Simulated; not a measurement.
# MnPt₃: magnetic order against temperature

MnPt₃, cubic, space group Pm3̄m (No. 221), with a = 3.900 Å. Classical Heisenberg spins (512 of them), simulated by Monte Carlo with exchange couplings computed with PBEsol.

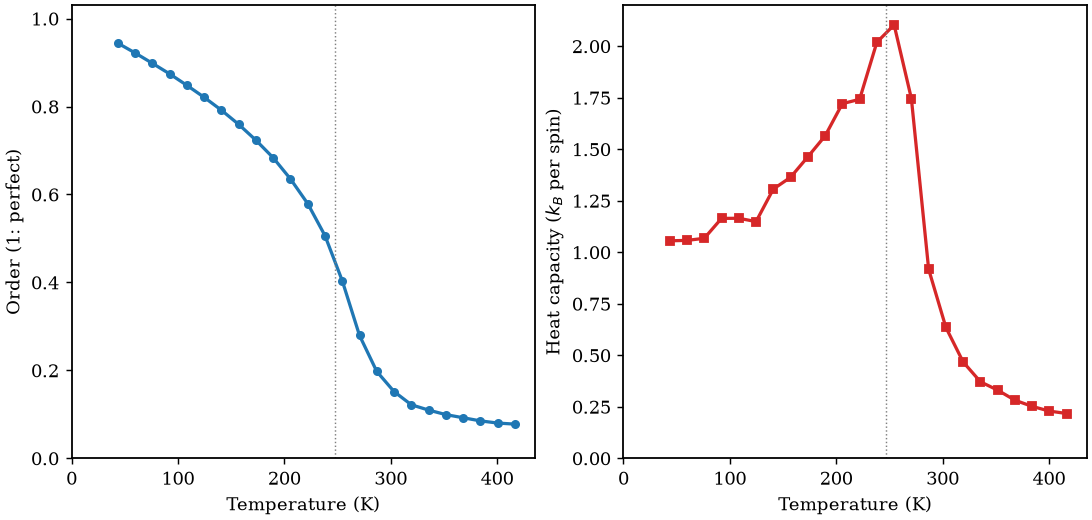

The heat capacity peaks near 247 K, where the ferromagnetic order breaks down; the grid of temperatures makes this uncertain by some 16 K. Mean-field theory with the same couplings puts the transition at 362 K, about 50 % higher, because it leaves out the fluctuations of neighbouring spins. Couplings and temperature belong to the order that was computed; the real material may order differently. Above the peak a little order remains because the simulated piece of crystal is finite, and the scatter of the points is statistical. Towards low temperature the heat capacity tends to one k_B per spin, not to zero: the spins are classical vectors.

Cost of the run (SCF, exchange couplings and bands, from a saved state, PBEsol, spin-polarised, MnPt3, 4 atoms, k-mesh 12×12×12, cutoff 420 eV): 25 min of wall time on 4 threads of Arm Neoverse V1, shared host. The earlier runs whose files it reads are not counted.
